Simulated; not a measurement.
# An interface of SnSe on SnSb

Method: DFT PBE, scalar-relativistic, plane waves, PAW.

### Step 1. Starting point

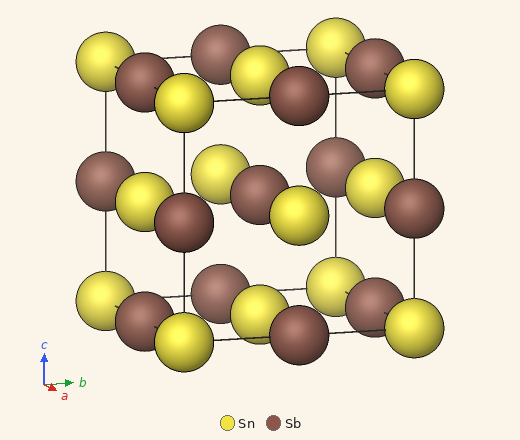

Start, viewed slightly off an axis; tin yellow, antimony brown. Atoms on the faces are drawn again on the opposite ones. The cell drawn here is the conventional one, which holds 4 of the cells typed in the input.

As a file:

```cif
data_structure
_symmetry_space_group_name_H-M 'P 1'
_symmetry_Int_Tables_number 1
_cell_length_a 4.3772
_cell_length_b 4.3772
_cell_length_c 4.3772
_cell_angle_alpha 60.000
_cell_angle_beta 60.000
_cell_angle_gamma 60.000
_cell_volume 59.30
loop_
_atom_site_label
_atom_site_type_symbol
_atom_site_fract_x
_atom_site_fract_y
_atom_site_fract_z
_atom_site_occupancy
Sn1 Sn 0.00000 0.00000 0.00000 1
Sb1 Sb 0.50000 0.50000 0.50000 1
```

This cell was relaxed beforehand with the same method: volume 29.65 Å³/atom, gap on the mesh none (metal).

### Step 2. SnSe strained to the base's plane

The (100) plane of SnSe is fitted to the (100) plane of SnSb, a strain of +2.1 % along x and +2.1 % along y; the third vector and the atoms relax.

Input file input.yaml:

```yaml
crystal:
  lattice:
    - [4.3772217378, 0.0, 0.0]
    - [0.0, 4.3772217378, 0.0]
    - [2.1886108689, 2.1886108689, 2.9553516668]
  atoms:
    - { symbol: Sn, position: [0.0, 0.0, 0.0] }
    - { symbol: Se, position: [0.5, 0.5, 0.0] }
basis:
  ecutwfc: 420
kpoints:
  mp_grid: { grid: [8, 8, 12] }
hamiltonian:
  xc: pbe
scf:
  occupations: { method: gaussian, width: 0.1 }
output:
  forces: true
  stress: true
  eigenvalues: true
relax:
  adjacent_minimum: "off"
  f_tol: 0.01
  max_steps: 50
  cell: { fix: [a, b, gamma], stress_tol: 0.1 }
```

Q: Estimate wall time and peak memory on 1 thread of an Arm CPU, shared host.

About 49 s, with a peak of 0.49 GiB.
